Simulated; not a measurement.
**AlPH (quartet): one geometry, many settings at distance P2–H3 = 1.307 Å**

What do other methods and options give for AlPH (quartet) at this geometry, and how long do they take?

The runs use an electronic-structure code, Gaussian basis; the settings change from run to run.

12 further runs of the same task are left out: 10 that didn't finish, 2 set aside as unsound or not needed.

### 1 The system

The geometry derives from a PBE0/def2-TZVP stationary point (not a proven minimum). One bond is set to the value named and the two fragments are kept rigid.

3 atoms, charge 0, spin multiplicity 4.

Atoms are counted from 1 here; the program's logs count them from 0.

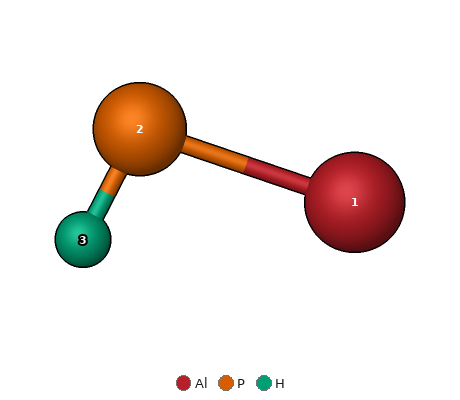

The geometry (aluminium red, phosphorus orange, hydrogen teal); atoms are numbered from 1 in the order of the file.

### 2 NEVPT2(5,7)/6-31G

File in.yaml:

```yaml
crystal:
  periodic: [false, false, false]
  atoms:
    - {symbol: Al, position_ang: [0.000000, 0.036909, 1.300162]}
    - {symbol: P, position_ang: [0.000000, -0.071578, -1.089057]}
    - {symbol: H, position_ang: [0.000000, 1.211583, -1.337545]}
basis:
  gaussian: {orbitals: 6-31G}
magnetization: {spin_polarized: false, initial_magnetization: 3}
correlation: {method: sc_nevpt2, electrons: outside_noble_gas, active_space: {window: {electrons: 5, orbitals: 7}, states: [{multiplicity: 4, weights: [1, 1, 1, 1]}, {multiplicity: 6, weights: [1]}], root: 2}}
```

On the command line:

```
$ dft run in.yaml --threads 1 --pin off --events-out ev --progress --plain --max-ram 2393MiB
```

The log of the run:

```text
Functional definition: HF
  name "HF"
  cite "Fock, Z. Phys. 61, 126 (1930) doi:10.1007/BF01340294"
  parent pbe
  exchange = exact_x
  correlation = 0
560 factors; integrals over basis functions are off by at most 1.2e-7 eV
mean field evaluation 1: about -15865.5944 eV, gradient 7.2e0 eV
mean field evaluation 2: about -15865.5979 eV, gradient 7.2e0 eV
mean field evaluation 4: about -15866.2185 eV, gradient 9.9e-1 eV
mean field evaluation 8: about -15866.3215 eV, gradient 1.8e-1 eV
mean field evaluation 16: about -15866.1276 eV, gradient 5.7e-1 eV
mean field evaluation 32: about -15866.3323 eV, gradient 8.7e-2 eV
mean field -15866.32197381 eV, -583.0765779581 hartree, gradient 1.1e-6 eV, S^2 3.750000; 6 other end points of the search recorded, 0 dependent functions left out
reference -15866.32197381 eV, -583.0765779581 hartree; 16, 13 occupied and 12, 15 virtual orbitals, 560 factors
state -15866.85154678 eV, -583.0960394059 hartree
state -15866.57443680 eV, -583.0858558019 hartree
state -15864.82347597 eV, -583.0215091785 hartree
state -15864.14292135 eV, -582.9964992573 hartree
state -15866.85154678 eV, -583.0960394059 hartree; corrected -15868.05455813 eV, -583.1402492576 hartree
state -15866.57443680 eV, -583.0858558019 hartree; corrected -15867.78789555 eV, -583.1304495885 hartree
state -15864.82347597 eV, -583.0215091785 hartree; corrected -15866.11904540 eV, -583.0691204766 hartree
state -15864.14292135 eV, -582.9964992573 hartree; corrected -15865.44081546 eV, -583.0441959860 hartree
state -15863.34816412 eV, -582.9672924679 hartree
state -15863.34816412 eV, -582.9672924679 hartree; corrected -15864.42480258 eV, -583.0068582016 hartree
state -15866.85295917 eV, -583.0960913102 hartree
state -15866.54473904 eV, -583.0847644295 hartree
state -15864.88620266 eV, -583.0238143417 hartree
state -15864.02439151 eV, -582.9921433660 hartree
state -15866.85295917 eV, -583.0960913102 hartree; corrected -15868.06816549 eV, -583.1407493189 hartree
state -15866.54473904 eV, -583.0847644295 hartree; corrected -15867.79101933 eV, -583.1305643854 hartree
state -15864.88620266 eV, -583.0238143417 hartree; corrected -15866.20285425 eV, -583.0722003950 hartree
state -15864.02439151 eV, -582.9921433660 hartree; corrected -15865.23640428 eV, -583.0366840140 hartree
state -15863.39149908 eV, -582.9688849982 hartree
state -15863.39149908 eV, -582.9688849982 hartree; corrected -15864.47278631 eV, -583.0086215709 hartree
state -15866.85154678 eV, -583.0960394059 hartree; corrected -15868.05455813 eV, -583.1402492576 hartree
state -15866.57443680 eV, -583.0858558019 hartree; corrected -15867.78789555 eV, -583.1304495885 hartree
state -15864.82347597 eV, -583.0215091785 hartree; corrected -15866.11904540 eV, -583.0691204766 hartree
state -15864.14292135 eV, -582.9964992573 hartree; corrected -15865.44081546 eV, -583.0441959860 hartree
state -15863.34816412 eV, -582.9672924679 hartree; corrected -15864.42480258 eV, -583.0068582016 hartree
Total energy: -15866.11904540 eV, -583.0691204766 hartree
```

Run time: 2.7 s. Hardware: 1 thread of Arm Neoverse V2, shared host.

From the report: 130 determinants; active occupations (of the averaged states) 1.55, 1.16, 0.99, 0.63, 0.49, 0.18, 0.01.

### 3 HF/aug-cc-pVDZ

File in.yaml:

```yaml
crystal:
  periodic: [false, false, false]
  atoms:
    - {symbol: Al, position_ang: [0.000000, 0.036909, 1.300162]}
    - {symbol: P, position_ang: [0.000000, -0.071578, -1.089057]}
    - {symbol: H, position_ang: [0.000000, 1.211583, -1.337545]}
basis:
  gaussian: {orbitals: aug-cc-pVDZ}
magnetization: {spin_polarized: false, initial_magnetization: 3}
hamiltonian: {xc: hf}
accuracy: high
output: {forces: true, orbitals: {seedname: orbitals}}
```

Same command.

The log of the run:

```text
Functional definition: HF
  name "HF"
  cite "Fock, Z. Phys. 61, 126 (1930) doi:10.1007/BF01340294"
  parent pbe
  exchange = exact_x
  correlation = 0
1177 factors; integrals over basis functions are off by at most 3.3e-9 eV
mean field evaluation 1: about -15867.3807 eV, gradient 7.0e0 eV
mean field evaluation 2: about -15867.3827 eV, gradient 7.0e0 eV
mean field evaluation 4: about -15868.2175 eV, gradient 1.3e0 eV
mean field evaluation 8: about -15868.3700 eV, gradient 2.4e-1 eV
mean field evaluation 16: about -15868.2110 eV, gradient 1.7e0 eV
mean field evaluation 32: about -15868.1116 eV, gradient 1.3e0 eV
mean field evaluation 64: about -15868.1606 eV, gradient 2.8e-1 eV
mean field -15868.37134986 eV, -583.1518911390 hartree, gradient 3.3e-8 eV, S^2 3.750000; 3 other end points of the search recorded, 0 dependent functions left out
the calculation of the forces begins
reference -15868.37134986 eV, -583.1518911390 hartree; 16, 13 occupied and 47, 50 virtual orbitals, 1177 factors
Total energy: -15868.37134986 eV, -583.1518911390 hartree
Atom 0 at     0.000000     0.036909     1.300162 Å, force     0.000000     0.018522    -0.058004 eV/Å
Atom 1 at     0.000000    -0.071578    -1.089057 Å, force    -0.000000    -3.381592     0.669880 eV/Å
Atom 2 at     0.000000     1.211583    -1.337545 Å, force    -0.000000     3.363070    -0.611876 eV/Å
Dipole moment:     0.000000     0.146538     0.146074 e Å
```

It took 2.8 s on 1 thread of Arm Neoverse V2, shared host.

### 4 BCCD(T) on UHF/6-31G

File in.yaml:

```yaml
crystal:
  periodic: [false, false, false]
  atoms:
    - {symbol: Al, position_ang: [0.000000, 0.036909, 1.300162]}
    - {symbol: P, position_ang: [0.000000, -0.071578, -1.089057]}
    - {symbol: H, position_ang: [0.000000, 1.211583, -1.337545]}
basis:
  gaussian: {orbitals: 6-31G, point_charges: [{charge: 1.00, position_ang: [3.368, -0.481, 0.858]}]}
magnetization: {spin_polarized: true, initial_magnetization: 3}
correlation: {method: bccd_t, electrons: valence}
accuracy: high
```

The command is unchanged.

The log of the run:

```text
Functional definition: HF
  name "HF"
  cite "Fock, Z. Phys. 61, 126 (1930) doi:10.1007/BF01340294"
  parent pbe
  exchange = exact_x
  correlation = 0
586 factors; integrals over basis functions are off by at most 2.9e-9 eV
mean field evaluation 1: about -15866.2230 eV, gradient 6.3e0 eV
mean field evaluation 2: about -15866.2287 eV, gradient 6.3e0 eV
mean field evaluation 4: about -15866.8862 eV, gradient 9.3e-1 eV
mean field evaluation 8: about -15866.9374 eV, gradient 5.3e-2 eV
mean field evaluation 16: about -15866.9374 eV, gradient 2.2e-8 eV
mean field evaluation 32: about -15866.9374 eV, gradient 5.7e-3 eV
mean field evaluation 64: about -15866.9362 eV, gradient 1.6e-1 eV
mean field evaluation 96: about -15864.9113 eV, gradient 7.7e-1 eV
mean field evaluation 128: about -15862.6049 eV, gradient 6.4e0 eV
mean field evaluation 160: about -15864.7507 eV, gradient 1.5e0 eV
mean field evaluation 192: about -15864.9418 eV, gradient 1.3e-1 eV
mean field -15866.93742756 eV, -583.0991954663 hartree, gradient 2.7e-8 eV, S^2 3.795608; 8 other end points of the search recorded, 0 dependent functions left out
determinant -15866.93742756 eV, -583.0991954663 hartree, with singles and doubles -15868.92681538 eV, -583.1723041204 hartree
determinant -15866.32520716 eV, -583.0766967817 hartree, with singles and doubles -15868.37555134 eV, -583.1520455406 hartree
determinant -15864.96785101 eV, -583.0268148630 hartree, with singles and doubles -15866.89880463 eV, -583.0977760999 hartree
determinant -15864.75111494 eV, -583.0188499595 hartree, with singles and doubles -15866.78025699 eV, -583.0934195546 hartree
10 core orbitals not correlated: weight in the atoms' cores, before any rotation towards them, 1.000 or more for the frozen orbitals, at most 0.000 for the correlated occupied ones
reference -15866.93742756 eV, -583.0991954663 hartree; 6, 3 occupied and 12, 15 virtual orbitals, 586 factors
second order -1.39953943 eV of doubles, -0.00000000 eV of singles
cycle   1  -1.98734581 eV  change    2.0e-3 eV  update   6.6e-3
cycle   2  -1.98486425 eV  change    2.5e-3 eV  update   1.9e-3
cycle   3  -1.98421431 eV  change    6.5e-4 eV  update   1.4e-3
cycle   4  -1.98427805 eV  change   -6.4e-5 eV  update   1.0e-3
cycle   5  -1.98471100 eV  change   -4.3e-4 eV  update   7.1e-4
cycle   6  -1.98479370 eV  change   -8.3e-5 eV  update   4.5e-4
cycle   7  -1.98480841 eV  change   -1.5e-5 eV  update   3.2e-4
cycle   8  -1.98472593 eV  change    8.2e-5 eV  update   2.1e-4
cycle   9  -1.98464884 eV  change    7.7e-5 eV  update   1.1e-4
cycle  10  -1.98463577 eV  change    1.3e-5 eV  update   5.8e-5
cycle  11  -1.98463934 eV  change   -3.6e-6 eV  update   3.5e-5
cycle  12  -1.98464599 eV  change   -6.6e-6 eV  update   1.7e-5
cycle  13  -1.98464768 eV  change   -1.7e-6 eV  update   6.7e-6
cycle  14  -1.98464722 eV  change    4.6e-7 eV  update   2.7e-6
cycle  15  -1.98464678 eV  change    4.4e-7 eV  update   1.2e-6
cycle  16  -1.98464661 eV  change    1.6e-7 eV  update   6.3e-7
cycle  17  -1.98464670 eV  change   -8.7e-8 eV  update   4.2e-7
cycle  18  -1.98464677 eV  change   -6.8e-8 eV  update   2.6e-7
cycle  19  -1.98464678 eV  change   -1.5e-8 eV  update   1.3e-7
cycle  20  -1.98464676 eV  change    2.0e-8 eV  update   6.4e-8
cycle  21  -1.98464676 eV  change   1.9e-10 eV  update   3.7e-8
cycle  22  -1.98464676 eV  change    4.7e-9 eV  update   2.5e-8
cycle  23  -1.98464656 eV  change    2.0e-7 eV  update   9.0e-8
cycle  24  -1.98464649 eV  change    7.0e-8 eV  update   4.4e-8
cycle  25  -1.98464647 eV  change    2.2e-8 eV  update   2.4e-8
cycle  26  -1.98464647 eV  change  -1.9e-10 eV  update   1.6e-8
cycle  27  -1.98464647 eV  change   4.8e-10 eV  update   9.8e-9
cycle  28  -1.98464647 eV  change   8.1e-10 eV  update   5.7e-9
cycle  29  -1.98464647 eV  change   8.7e-10 eV  update   3.5e-9
cycle  30  -1.98464647 eV  change   3.4e-10 eV  update   1.9e-9
cycle  31  -1.98464647 eV  change   6.1e-11 eV  update  8.9e-10
perturbative correction -0.03809551 eV, -0.0013999842 hartree
Total energy: -15868.96016954 eV, -583.1735298630 hartree
```

Wall time 1.7 s (1 thread of Arm Neoverse V2, shared host).

From the report: ⟨S²⟩ of the determinant 3.796 (pure quartet: 3.75); correlation -2.0227 eV; largest double amplitude 0.06.

### 5 CASSCF(3,4)/def2-SVP

File in.yaml:

```yaml
crystal:
  periodic: [false, false, false]
  atoms:
    - {symbol: Al, position_ang: [0.000000, 0.036909, 1.300162]}
    - {symbol: P, position_ang: [0.000000, -0.071578, -1.089057]}
    - {symbol: H, position_ang: [0.000000, 1.211583, -1.337545]}
basis:
  gaussian: {orbitals: def2-SVP}
magnetization: {spin_polarized: false, initial_magnetization: 3}
correlation: {active_space: {window: {electrons: 3, orbitals: 4}}}
scf: {lower_state_search: light}
output: {forces: true}
```

Launched as before.

The log of the run:

```text
Functional definition: HF
  name "HF"
  cite "Fock, Z. Phys. 61, 126 (1930) doi:10.1007/BF01340294"
  parent pbe
  exchange = exact_x
  correlation = 0
371 factors; integrals over basis functions are off by at most 1.2e-3 eV
mean field evaluation 1: about -15862.3748 eV, gradient 7.5e0 eV
mean field evaluation 2: about -15862.3788 eV, gradient 7.5e0 eV
mean field evaluation 4: about -15862.9840 eV, gradient 1.2e0 eV
mean field evaluation 8: about -15863.1097 eV, gradient 1.9e-1 eV
mean field evaluation 16: about -15862.8542 eV, gradient 1.8e-2 eV
mean field evaluation 32: about -15862.8551 eV, gradient 7.9e-4 eV
mean field -15863.11018912 eV, -582.9585470478 hartree, gradient 6.0e-6 eV, S^2 3.750000; 6 other end points of the search recorded, 0 dependent functions left out
reference -15863.11018912 eV, -582.9585470478 hartree; 16, 13 occupied and 25, 28 virtual orbitals, 371 factors
state -15863.11018912 eV, -582.9585470478 hartree
the calculation of the forces begins
Total energy: -15863.11018912 eV, -582.9585470478 hartree
Atom 0 at     0.000000     0.036909     1.300162 Å, force    -0.000000     0.015078    -0.168811 eV/Å
Atom 1 at     0.000000    -0.071578    -1.089057 Å, force     0.000000    -3.222329     0.747559 eV/Å
Atom 2 at     0.000000     1.211583    -1.337545 Å, force    -0.000000     3.207252    -0.578747 eV/Å
Dipole moment:     0.000000     0.163623     0.208510 e Å
```

Run time: 1 s. Hardware: 1 thread of Arm Neoverse V2, shared host.

From the report: 4 determinants; active occupations 1.00, 1.00, 1.00, 0.00. With so small a space the active step adds no correlation: the energy is the mean field's.

[end of part 1 of 2]
